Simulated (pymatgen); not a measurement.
# PH₄Br: X-ray and neutron lines compared

PH₄Br, tetragonal, space group P4/nmm (No. 129); a = 6.005 Å and c = 4.372 Å (computed by DFT). The two patterns below are simulations from the same structure, for Cu Kα₁ radiation (1.5406 Å) and neutrons of 1.594 Å (without magnetic scattering). The axis Q = 4π sin θ/λ doesn’t depend on the wavelength, so lines of the same planes stand at the same place.

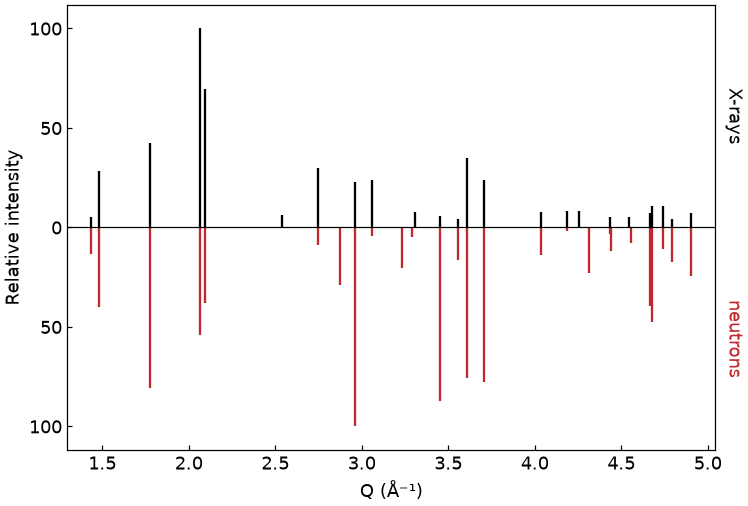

In the range that both cover, (111) (d = 3.046 Å) is the strongest line with X-rays and (220) (d = 2.123 Å) with neutrons. (301) goes from 6 % with X-rays to 87 % with neutrons. (111) goes from 100 % with X-rays to 54 % with neutrons. X-rays scatter from electrons, so Br with 35 of them outweighs H with 1, and the atoms' scattering falls off towards high Q. Neutrons scatter from nuclei, without such a fall-off, and with scattering lengths that have nothing to do with the number of electrons: 6.8 fm for Br, 5.1 fm for P and −3.7 fm for H. The negative sign of H means a phase opposite to that of the other nuclei. The X-ray pattern was computed with the atoms at rest, the neutron pattern with B factors of 0.4 to 0.8 Å². Both patterns are scaled to their strongest line in the range shown, and some weak lines are left out. The run says nothing on whether this crystal structure is the stable one.

Measured cost of the runs behind these results (pymatgen, PH4Br), all on 1 thread of Arm Neoverse V2, shared host:

| run | wall time |
| --- | --- |
| X-ray powder pattern | 1.4 s |
| neutron powder pattern | 1.2 s |
